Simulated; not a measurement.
**GaH₆NSi: single points with varied inputs**

Aim: run GaH₆NSi under a spread of inputs, and see what each costs and gives.

The runs use an electronic-structure code, Gaussian basis; the settings change from run to run.

## 1. The molecule

An earlier PBE0-D4 in a triple-zeta def2 set relaxation fixed the geometry.

9 atoms, charge 0, spin multiplicity 1.

Atoms are counted from 1 here; the program's logs count them from 0.

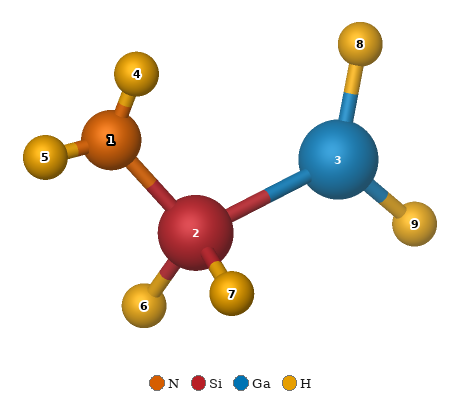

The geometry (nitrogen orange, silicon red, gallium blue, hydrogen amber); atoms are numbered from 1 in the order of the file.

## 2. PBE/STO-3G

Set apart from the defaults: charge +1, multiplicity 2, atoms shaken by 0.08 Å, D3(BJ) with three-body dispersion, the search for lower states set to off.

in.yaml reads:

```yaml
crystal:
  periodic: [false, false, false]
  atoms:
    - {symbol: N, position_ang: [-0.969447, 0.647171, -1.162767]}
    - {symbol: Si, position_ang: [0.365585, 0.763809, -0.044385]}
    - {symbol: Ga, position_ang: [0.396957, -1.052473, 1.266308]}
    - {symbol: H, position_ang: [-1.236844, -0.242924, -1.493389]}
    - {symbol: H, position_ang: [-1.163031, 1.515750, -1.886176]}
    - {symbol: H, position_ang: [0.452897, 1.888290, 0.617948]}
    - {symbol: H, position_ang: [1.790990, 0.804322, -0.775819]}
    - {symbol: H, position_ang: [-0.517160, -2.466060, 1.000792]}
    - {symbol: H, position_ang: [1.137404, -1.368966, 2.675261]}
basis:
  gaussian: {orbitals: STO-3G}
total_charge: 1
magnetization: {spin_polarized: true, initial_magnetization: 1}
hamiltonian: {xc: {name: PBE}, dispersion: d3bjatm}
scf: {lower_state_search: off}
```

On the command line:

```sh
dft run in.yaml --threads 2 --pin off --events-out ev --progress --plain --max-ram 4352MiB
```

Output:

```text
Functional definition: PBE
  name "PBE"
  cite "Perdew, Burke & Ernzerhof, Phys. Rev. Lett. 77, 3865 (1996) doi:10.1103/PhysRevLett.77.3865"
  parent pbe
  parameter kappa = 0.804
  parameter beta = 0.06672455060314922
  exchange = pbe_x(kappa = kappa, mu = beta*pi^2/3)
  correlation = pbe_c(beta = beta)
these checks for a lower state are left out or cut short: stability, starts, cluster_reference, orbital_swaps, neighbouring_geometries, increment
421 factors; integrals over basis functions are off by at most 7.6e-5 eV
mean field evaluation 1: about -59826.3568 eV, gradient 2.4e2 eV
mean field evaluation 2: about -60511.5497 eV, gradient 6.5e1 eV
mean field evaluation 4: about -59548.2242 eV, gradient 3.2e2 eV
mean field evaluation 8: about -60554.1419 eV, gradient 1.1e2 eV
mean field evaluation 16: about -61094.0485 eV, gradient 6.0e-1 eV
mean field evaluation 32: about -61093.8659 eV, gradient 1.2e-2 eV
mean field -61093.86592737 eV, -2245.1581619212 hartree, gradient 1.2e-6 eV, S^2 0.752035; 0 other end points of the search recorded, 0 dependent functions left out
reference -61093.86595304 eV, -2245.1581628646 hartree; 29, 28 occupied and 9, 10 virtual orbitals, 421 factors
Total energy: -61094.02734771 eV, -2245.1640940094 hartree
Checks for a lower state left out: stability, starts, cluster_reference, orbital_swaps, neighbouring_geometries, increment
```

Run time: 1.9 s. Hardware: 2 threads of Arm Neoverse V2, shared host.

⟨S²⟩ 0.752.

## 3. PBE-QIDH/def2-TZVPP

This run has charge +1, multiplicity 2, the search for lower states set to off.

in.yaml reads:

```yaml
crystal:
  periodic: [false, false, false]
  atoms:
    - {symbol: N, position_ang: [-0.982052, 0.631857, -1.185852]}
    - {symbol: Si, position_ang: [0.394797, 0.666430, -0.143159]}
    - {symbol: Ga, position_ang: [0.327025, -1.243278, 1.326138]}
    - {symbol: H, position_ang: [-1.294170, -0.248909, -1.561056]}
    - {symbol: H, position_ang: [-1.139668, 1.377281, -1.845788]}
    - {symbol: H, position_ang: [0.354279, 1.946369, 0.620623]}
    - {symbol: H, position_ang: [1.723691, 0.675899, -0.842721]}
    - {symbol: H, position_ang: [-0.578922, -2.491823, 0.994405]}
    - {symbol: H, position_ang: [1.195019, -1.313835, 2.637421]}
basis:
  gaussian: {orbitals: def2-TZVPP}
total_charge: 1
magnetization: {spin_polarized: true, initial_magnetization: 1}
hamiltonian: {xc: {name: PBE-QIDH}}
scf: {lower_state_search: off}
output: {forces: true}
```

Launched as before.

Output:

```text
Functional definition: PBE-QIDH
  name "PBE-QIDH"
  cite "Brémond, Sancho-García, Pérez-Jiménez & Adamo, J. Chem. Phys. 141, 031101 (2014) doi:10.1063/1.4890314"
  cite "Perdew, Burke & Ernzerhof, Phys. Rev. Lett. 77, 3865 (1996) doi:10.1103/PhysRevLett.77.3865"
  parameter a = 3^(-1/3)
  parameter c = 1/3
  exchange = (1 - a)*pbe_x + a*exact_x
  correlation = (1 - c)*pbe_c + c*(mp2_os + mp2_ss)
these checks for a lower state are left out or cut short: starts, cluster_reference, orbital_swaps, neighbouring_geometries, increment
1208 factors; integrals over basis functions are off by at most 9.9e-4 eV
mean field evaluation 1: about -61797.3252 eV, gradient 4.5e1 eV
mean field evaluation 2: about -61797.3241 eV, gradient 4.5e1 eV
mean field evaluation 4: about -61804.9929 eV, gradient 9.6e0 eV
mean field evaluation 8: about -61805.5638 eV, gradient 5.3e-1 eV
mean field evaluation 16: about -61805.5794 eV, gradient 2.3e-2 eV
mean field evaluation 32: about -61805.5795 eV, gradient 1.2e-5 eV
mean field -61805.57951077 eV, -2271.3131536944 hartree, gradient 6.0e-6 eV, S^2 0.765348; 0 other end points of the search recorded, 0 dependent functions left out
15 core orbitals not correlated: weight in the atoms' cores, before any rotation towards them, 1.000 or more for the frozen orbitals, at most 0.000 for the correlated occupied ones
reference -61805.57952482 eV, -2271.3131542105 hartree; 14, 13 occupied and 176, 177 virtual orbitals, 1208 factors
second order -17.10925367 eV of doubles, -0.00000000 eV of singles
the calculation of the forces begins
Total energy: -61811.28260937 eV, -2271.5227387023 hartree
Atom 0 at    -0.982052     0.631857    -1.185852 Å, force     1.484643    -0.858173     0.109611 eV/Å
Atom 1 at     0.394797     0.666430    -0.143159 Å, force    -0.892258     2.604006    -0.938636 eV/Å
Atom 2 at     0.327025    -1.243278     1.326138 Å, force    -0.004221    -2.075040     1.476822 eV/Å
Atom 3 at    -1.294170    -0.248909    -1.561056 Å, force     0.086125    -0.015833    -0.241032 eV/Å
Atom 4 at    -1.139668     1.377281    -1.845788 Å, force    -0.729302     0.463400     0.524924 eV/Å
Atom 5 at     0.354279     1.946369     0.620623 Å, force    -0.000797    -0.359526    -0.149311 eV/Å
Atom 6 at     1.723691     0.675899    -0.842721 Å, force     0.038088    -0.955944     0.100102 eV/Å
Atom 7 at    -0.578922    -2.491823     0.994405 Å, force     0.015614     0.583290    -0.438712 eV/Å
Atom 8 at     1.195019    -1.313835     2.637421 Å, force     0.002109     0.613820    -0.443768 eV/Å
Dipole moment:    -0.064681     0.303080    -0.617300 e Å
Checks for a lower state left out: starts, cluster_reference, orbital_swaps, neighbouring_geometries, increment
```

Run time: 29 s. Hardware: 2 threads of Arm Neoverse V2, shared host; peak memory 1 GiB.

Largest force 2.908 eV/Å, ⟨S²⟩ 0.765.

## 4. wB97X/cc-pVTZ

Options: atoms shaken by 0.03 Å.

in.yaml reads:

```yaml
crystal:
  periodic: [false, false, false]
  atoms:
    - {symbol: N, position_ang: [-1.008900, 0.702965, -1.166702]}
    - {symbol: Si, position_ang: [0.376218, 0.677936, -0.158366]}
    - {symbol: Ga, position_ang: [0.359485, -1.271850, 1.314861]}
    - {symbol: H, position_ang: [-1.254085, -0.247940, -1.524179]}
    - {symbol: H, position_ang: [-1.141152, 1.429313, -1.864457]}
    - {symbol: H, position_ang: [0.376637, 1.938500, 0.600621]}
    - {symbol: H, position_ang: [1.720471, 0.682290, -0.872405]}
    - {symbol: H, position_ang: [-0.613207, -2.488272, 1.028887]}
    - {symbol: H, position_ang: [1.261946, -1.372709, 2.624002]}
basis:
  gaussian: {orbitals: cc-pVTZ}
hamiltonian: {xc: {name: wB97X}}
output: {forces: true}
```

Launched as before.

Output:

```text
Functional definition: wB97X
  name "wB97X"
  cite "Chai & Head-Gordon, J. Chem. Phys. 128, 084106 (2008) doi:10.1063/1.2834918"
  cite "Becke, J. Chem. Phys. 107, 8554 (1997) doi:10.1063/1.475007"
  parameter omega = 0.3/bohr
  parameter cx = 0.157706
  parameter cx1 = 0.726479
  parameter cx2 = 1.04760
  parameter cx3 = -5.70635
  parameter cx4 = 13.2794
  parameter css1 = -4.33879
  parameter css2 = 18.2308
  parameter css3 = -31.7430
  parameter css4 = 17.2901
  parameter cos1 = 2.37031
  parameter cos2 = -11.3995
  parameter cos3 = 6.58405
  parameter cos4 = -3.78132
  # The coefficients of nought are those of the uniform gas.
  exchange = spin_sum(e_x_unif_sr(omega)*poly(b97_u_x, 1 - cx, cx1, cx2, cx3, cx4)) + cx*exact_x_sr(omega)
      + exact_x_lr(omega)
  correlation = spin_sum(e_c_pw_same_spin*poly(b97_u_same, 1, css1, css2, css3, css4))
      + integral(e_c_pw_opposite_spin*poly(b97_u_opposite, 1, cos1, cos2, cos3, cos4))
1204 factors; their error is unknown
287 factors; integrals over basis functions are off by at most 1.0e-5 eV
mean field evaluation 1: about -61841.7065 eV, gradient 4.8e1 eV
mean field evaluation 2: about -61841.9423 eV, gradient 4.6e1 eV
mean field evaluation 4: about -61845.9677 eV, gradient 1.1e0 eV
mean field evaluation 8: about -61846.0995 eV, gradient 2.7e-2 eV
mean field -61846.09948215 eV, -2272.8022351773 hartree, gradient 8.8e-5 eV, S^2 0.000000; 0 other end points of the search recorded, 0 dependent functions left out
the calculation of the forces begins
reference -61846.09944172 eV, -2272.8022336912 hartree; 29, 29 occupied and 162, 162 virtual orbitals, 1204 factors
Total energy: -61846.09944172 eV, -2272.8022336912 hartree
Atom 0 at    -1.008900     0.702965    -1.166702 Å, force    -0.671634    -1.491685    -0.871003 eV/Å
Atom 1 at     0.376218     0.677936    -0.158366 Å, force     0.932702    -0.121882     0.281547 eV/Å
Atom 2 at     0.359485    -1.271850     1.314861 Å, force    -0.088348     0.093176     0.149273 eV/Å
Atom 3 at    -1.254085    -0.247940    -1.524179 Å, force     0.089741     1.576966     0.216199 eV/Å
Atom 4 at    -1.141152     1.429313    -1.864457 Å, force     0.036447    -0.429255     0.221103 eV/Å
Atom 5 at     0.376637     1.938500     0.600621 Å, force     0.037909     0.254220     0.260283 eV/Å
Atom 6 at     1.720471     0.682290    -0.872405 Å, force    -0.317454    -0.041228     0.098181 eV/Å
Atom 7 at    -0.613207    -2.488272     1.028887 Å, force     0.148921     0.112737     0.003614 eV/Å
Atom 8 at     1.261946    -1.372709     2.624002 Å, force    -0.168283     0.046951    -0.359196 eV/Å
Dipole moment:    -0.085986    -0.014580    -0.289154 e Å
```

Wall time 9 s (2 threads of Arm Neoverse V2, shared host); peak memory 0.57 GiB.

Largest force 1.853 eV/Å, dipole 1.45 D.

## 5. B2PLYP/x2c-TZVPPall

Set apart from the defaults: finite nuclei, high accuracy.

in.yaml reads:

```yaml
crystal:
  periodic: [false, false, false]
  atoms:
    - {symbol: N, position_ang: [-0.982052, 0.631857, -1.185852]}
    - {symbol: Si, position_ang: [0.394797, 0.666430, -0.143159]}
    - {symbol: Ga, position_ang: [0.327025, -1.243278, 1.326138]}
    - {symbol: H, position_ang: [-1.294170, -0.248909, -1.561056]}
    - {symbol: H, position_ang: [-1.139668, 1.377281, -1.845788]}
    - {symbol: H, position_ang: [0.354279, 1.946369, 0.620623]}
    - {symbol: H, position_ang: [1.723691, 0.675899, -0.842721]}
    - {symbol: H, position_ang: [-0.578922, -2.491823, 0.994405]}
    - {symbol: H, position_ang: [1.195019, -1.313835, 2.637421]}
basis:
  gaussian: {orbitals: x2c-TZVPPall, nuclear_model: gaussian}
hamiltonian: {xc: {name: B2PLYP}}
accuracy: high
output: {forces: true}
```

Same command.

Output:

```text
Functional definition: B2PLYP
  name "B2PLYP"
  cite "Grimme, J. Chem. Phys. 124, 034108 (2006) doi:10.1063/1.2148954"
  cite "Becke, Phys. Rev. A 38, 3098 (1988) doi:10.1103/PhysRevA.38.3098"
  cite "Lee, Yang & Parr, Phys. Rev. B 37, 785 (1988) doi:10.1103/PhysRevB.37.785"
  parameter a = 0.53
  parameter c = 0.27
  exchange = (1 - a)*b88_x + a*exact_x
  correlation = (1 - c)*lyp_c + c*(mp2_os + mp2_ss)
3524 factors; integrals over basis functions are off by at most 2.7e-8 eV
mean field evaluation 1: about -62354.1515 eV, gradient 5.0e1 eV
mean field evaluation 2: about -62354.2230 eV, gradient 5.0e1 eV
mean field evaluation 4: about -62358.7014 eV, gradient 3.2e0 eV
mean field evaluation 8: about -62358.7261 eV, gradient 2.4e-1 eV
mean field evaluation 16: about -62358.7262 eV, gradient 3.7e-5 eV
mean field -62358.72623146 eV, -2291.6409207435 hartree, gradient 1.9e-8 eV, S^2 0.000000; 0 other end points of the search recorded, 0 dependent functions left out
15 core orbitals not correlated: weight in the atoms' cores, before any rotation towards them, 1.000 or more for the frozen orbitals, at most 0.000 for the correlated occupied ones
reference -62358.72626067 eV, -2291.6409218170 hartree; 14, 14 occupied and 176, 176 virtual orbitals, 3524 factors
second order -19.54451368 eV of doubles, -0.00000000 eV of singles
the calculation of the forces begins
Total energy: -62364.00327937 eV, -2291.8348486770 hartree
Relativity: scalar
Atom 0 at    -0.982052     0.631857    -1.185852 Å, force    -0.062985    -0.008076    -0.055335 eV/Å
Atom 1 at     0.394797     0.666430    -0.143159 Å, force     0.219778     0.106204     0.100180 eV/Å
Atom 2 at     0.327025    -1.243278     1.326138 Å, force    -0.003702    -0.125658     0.089214 eV/Å
Atom 3 at    -1.294170    -0.248909    -1.561056 Å, force     0.002042     0.052575    -0.008881 eV/Å
Atom 4 at    -1.139668     1.377281    -1.845788 Å, force    -0.008332    -0.048336     0.013001 eV/Å
Atom 5 at     0.354279     1.946369     0.620623 Å, force    -0.000156    -0.144776    -0.087367 eV/Å
Atom 6 at     1.723691     0.675899    -0.842721 Å, force    -0.150639    -0.007066     0.079568 eV/Å
Atom 7 at    -0.578922    -2.491823     0.994405 Å, force     0.139820     0.177240     0.063120 eV/Å
Atom 8 at     1.195019    -1.313835     2.637421 Å, force    -0.135827    -0.002107    -0.193499 eV/Å
Dipole moment:    -0.095225     0.013137    -0.273320 e Å
```

It took 50 s on 2 threads of Arm Neoverse V2, shared host; peak memory 1.2 GiB.

Largest force 0.264 eV/Å, dipole 1.39 D.

## 6. wPBEh/def2-SVP

This run has the search for lower states set to light.

Changes to in.yaml since step 5:

```diff
@@ -13,5 +13,5 @@
 basis:
-  gaussian: {orbitals: x2c-TZVPPall, nuclear_model: gaussian}
-hamiltonian: {xc: {name: B2PLYP}}
-accuracy: high
+  gaussian: {orbitals: def2-SVP}
+hamiltonian: {xc: {name: wPBEh}}
+scf: {lower_state_search: light}
 output: {forces: true}
```

Same command.

Output:

```text
Functional definition: wPBEh
  name "wPBEh"
  cite "Heyd, Scuseria & Ernzerhof, J. Chem. Phys. 118, 8207 (2003) doi:10.1063/1.1564060"
  cite "Krukau, Vydrov, Izmaylov & Scuseria, J. Chem. Phys. 125, 224106 (2006) doi:10.1063/1.2404663"
  cite "Heyd & Scuseria, J. Chem. Phys. 120, 7274 (2004) doi:10.1063/1.1668634"
  cite "Ernzerhof & Perdew, J. Chem. Phys. 109, 3313 (1998) doi:10.1063/1.476928"
  cite "Perdew, Burke & Ernzerhof, Phys. Rev. Lett. 77, 3865 (1996) doi:10.1103/PhysRevLett.77.3865"
  parent pbe
  parameter a = 0.25
  parameter omega = 0.11/bohr
  exchange = wpbe_x - a*pbe_x_sr(omega) + a*exact_x_sr(omega)
  correlation = pbe_c
944 factors; integrals over basis functions are off by at most 1.2e-3 eV
89 factors; integrals over basis functions are off by at most 4.1e-7 eV
mean field evaluation 1: about -61815.7775 eV, gradient 5.4e1 eV
mean field evaluation 2: about -61768.5425 eV, gradient 1.1e2 eV
mean field evaluation 4: about -61821.2398 eV, gradient 7.0e0 eV
mean field evaluation 8: about -61821.3951 eV, gradient 5.8e-1 eV
mean field evaluation 16: about -61821.3958 eV, gradient 3.5e-5 eV
mean field -61821.39575526 eV, -2271.8943899586 hartree, gradient 3.5e-5 eV, S^2 0.000000; 0 other end points of the search recorded, 0 dependent functions left out
the calculation of the forces begins
reference -61821.39579769 eV, -2271.8943915180 hartree; 29, 29 occupied and 65, 65 virtual orbitals, 944 factors
Total energy: -61821.39579769 eV, -2271.8943915180 hartree
Atom 0 at    -0.982052     0.631857    -1.185852 Å, force    -0.152205    -0.002074     0.127577 eV/Å
Atom 1 at     0.394797     0.666430    -0.143159 Å, force     0.114192    -0.064658     0.108026 eV/Å
Atom 2 at     0.327025    -1.243278     1.326138 Å, force    -0.001209     0.023739    -0.004899 eV/Å
Atom 3 at    -1.294170    -0.248909    -1.561056 Å, force    -0.091484    -0.256689    -0.131223 eV/Å
Atom 4 at    -1.139668     1.377281    -1.845788 Å, force    -0.057797     0.221705    -0.189966 eV/Å
Atom 5 at     0.354279     1.946369     0.620623 Å, force     0.021180     0.119023     0.101714 eV/Å
Atom 6 at     1.723691     0.675899    -0.842721 Å, force     0.165606    -0.010536    -0.036717 eV/Å
Atom 7 at    -0.578922    -2.491823     0.994405 Å, force    -0.013853    -0.022817    -0.004293 eV/Å
Atom 8 at     1.195019    -1.313835     2.637421 Å, force     0.015569    -0.007694     0.029780 eV/Å
Dipole moment:    -0.110256    -0.003911    -0.276623 e Å
```

Run time: 1.9 s. Hardware: 2 threads of Arm Neoverse V2, shared host.

Largest force 0.302 eV/Å, dipole 1.43 D.

## 7. wB97X-V/def2-mTZVPP

Changes to in.yaml since step 6:

```diff
@@ -13,5 +13,3 @@
 basis:
-  gaussian: {orbitals: def2-SVP}
-hamiltonian: {xc: {name: wPBEh}}
-scf: {lower_state_search: light}
-output: {forces: true}
+  gaussian: {orbitals: def2-mTZVPP}
+hamiltonian: {xc: {name: wB97X-V}}
```

Same command.

Output:

```text
Functional definition: wB97X-V
  name "wB97X-V"
  cite "Mardirossian & Head-Gordon, Phys. Chem. Chem. Phys. 16, 9904 (2014) doi:10.1039/C3CP54374A"
  cite "Becke, J. Chem. Phys. 107, 8554 (1997) doi:10.1063/1.475007"
  cite "Vydrov & Van Voorhis, J. Chem. Phys. 133, 244103 (2010) doi:10.1063/1.3521275"
  parameter omega = 0.3/bohr
  parameter cx = 0.167
  parameter cx1 = 0.603
  parameter cx2 = 1.194
  parameter css0 = 0.556
  parameter css1 = -0.257
  parameter cos0 = 1.219
  parameter cos1 = -1.850
  parameter b = 6.0
  parameter c = 0.01
  exchange = spin_sum(e_x_unif_sr(omega)*poly(b97_u_x, 1 - cx, cx1, cx2)) + cx*exact_x_sr(omega) + exact_x_lr(omega)
  correlation = spin_sum(e_c_pw_same_spin*poly(b97_u_same, css0, css1))
      + integral(e_c_pw_opposite_spin*poly(b97_u_opposite, cos0, cos1)) + vv10(b, c)
1150 factors; their error is unknown
309 factors; integrals over basis functions are off by at most 3.5e-6 eV
mean field evaluation 1: about -61833.6520 eV, gradient 4.7e1 eV
mean field evaluation 2: about -61833.8715 eV, gradient 4.6e1 eV
mean field evaluation 4: about -61837.4322 eV, gradient 1.6e0 eV
mean field evaluation 8: about -61837.6156 eV, gradient 3.5e-2 eV
mean field -61837.61555819 eV, -2272.4904567221 hartree, gradient 4.8e-5 eV, S^2 0.000000; 0 other end points of the search recorded, 0 dependent functions left out
reference -61837.61555596 eV, -2272.4904566402 hartree; 29, 29 occupied and 88, 88 virtual orbitals, 1150 factors
Total energy: -61837.61555596 eV, -2272.4904566402 hartree
```

Wall time 4.6 s (2 threads of Arm Neoverse V2, shared host).

## 8. wB97M-V/pcseg-2

This run has density fitting with def2-universal-jkfit, a point charge of -1.00 e beside it.

Changes to in.yaml since step 7:

```diff
@@ -13,3 +13,4 @@
 basis:
-  gaussian: {orbitals: def2-mTZVPP}
-hamiltonian: {xc: {name: wB97X-V}}
+  gaussian: {orbitals: pcseg-2, fitting: {mean_field: def2-universal-jkfit}, point_charges: [{charge: -1.00, position_ang: [6.592, -0.829, -0.747]}]}
+hamiltonian: {xc: {name: wB97M-V}}
+output: {forces: true}
```

Launched as before.

Output:

```text
Functional definition: wB97M-V
  name "wB97M-V"
  cite "Mardirossian & Head-Gordon, J. Chem. Phys. 144, 214110 (2016) doi:10.1063/1.4952647"
  cite "Becke, J. Chem. Phys. 107, 8554 (1997) doi:10.1063/1.475007"
  cite "Vydrov & Van Voorhis, J. Chem. Phys. 133, 244103 (2010) doi:10.1063/1.3521275"
  # Of w^i u^j: cxij and so on, Table III.
  parameter omega = 0.3/bohr
  parameter cx = 0.15
  parameter cx01 = 1.007
  parameter cx10 = 0.259
  parameter css00 = 0.443
  parameter css04 = -1.437
  parameter css10 = -4.535
  parameter css20 = -3.390
  parameter css43 = 4.278
  parameter cos00 = 1.000
  parameter cos10 = 1.358
  parameter cos20 = 2.924
  parameter cos21 = -8.812
  parameter cos60 = -1.390
  parameter cos61 = 9.142
  parameter b = 6.0
  parameter c = 0.01
  gx(w, u) = 1 - cx + cx01*u + cx10*w
  gss(w, u) = css00 + css04*u^4 + css10*w + css20*w^2 + css43*w^4*u^3
  gos(w, u) = cos00 + cos10*w + (cos20 + cos21*u)*w^2 + (cos60 + cos61*u)*w^6
  exchange = spin_sum(e_x_unif_sr(omega)*gx(b97_w, b97_u_x)) + cx*exact_x_sr(omega) + exact_x_lr(omega)
  correlation = spin_sum(e_c_pw_mod_same_spin*gss(b97_w, b97_u_same))
      + integral(e_c_pw_mod_opposite_spin*gos(b97_w_opposite, b97_u_opposite)) + vv10(b, c)
579 factors; integrals over basis functions are off by at most 1.3e0 eV
579 factors; integrals over basis functions are off by at most 5.4e-6 eV
mean field evaluation 1: about -61835.8851 eV, gradient 5.2e1 eV
mean field evaluation 2: about -61835.7097 eV, gradient 5.2e1 eV
mean field evaluation 4: about -61840.9240 eV, gradient 1.1e0 eV
mean field evaluation 8: about -61840.9304 eV, gradient 1.3e-2 eV
mean field evaluation 16: about -61840.9304 eV, gradient 3.9e-5 eV
mean field -61840.93043629 eV, -2272.6122762456 hartree, gradient 3.9e-5 eV, S^2 0.000000; 0 other end points of the search recorded, 0 dependent functions left out
the calculation of the forces begins
reference -61840.93050396 eV, -2272.6122787323 hartree; 29, 29 occupied and 162, 162 virtual orbitals, 579 factors
Total energy: -61840.93050396 eV, -2272.6122787323 hartree
Atom 0 at    -0.982052     0.631857    -1.185852 Å, force    -0.270992     0.025469    -0.160377 eV/Å
Atom 1 at     0.394797     0.666430    -0.143159 Å, force     0.561836     0.023300     0.164787 eV/Å
Atom 2 at     0.327025    -1.243278     1.326138 Å, force     0.184642     0.031000    -0.011097 eV/Å
Atom 3 at    -1.294170    -0.248909    -1.561056 Å, force     0.029392     0.058453     0.010548 eV/Å
Atom 4 at    -1.139668     1.377281    -1.845788 Å, force     0.027936    -0.075462     0.020883 eV/Å
Atom 5 at     0.354279     1.946369     0.620623 Å, force    -0.072097    -0.119523    -0.055922 eV/Å
Atom 6 at     1.723691     0.675899    -0.842721 Å, force    -0.297840    -0.014551     0.115384 eV/Å
Atom 7 at    -0.578922    -2.491823     0.994405 Å, force     0.030583     0.077808     0.033418 eV/Å
Atom 8 at     1.195019    -1.313835     2.637421 Å, force    -0.168715     0.003755    -0.117228 eV/Å
Dipole moment:     0.111014    -0.004908    -0.293480 e Å
```

It took 11 s on 2 threads of Arm Neoverse V2, shared host; peak memory 0.52 GiB.

Largest force 0.586 eV/Å, dipole 1.51 D.

[end of part 1 of 2]
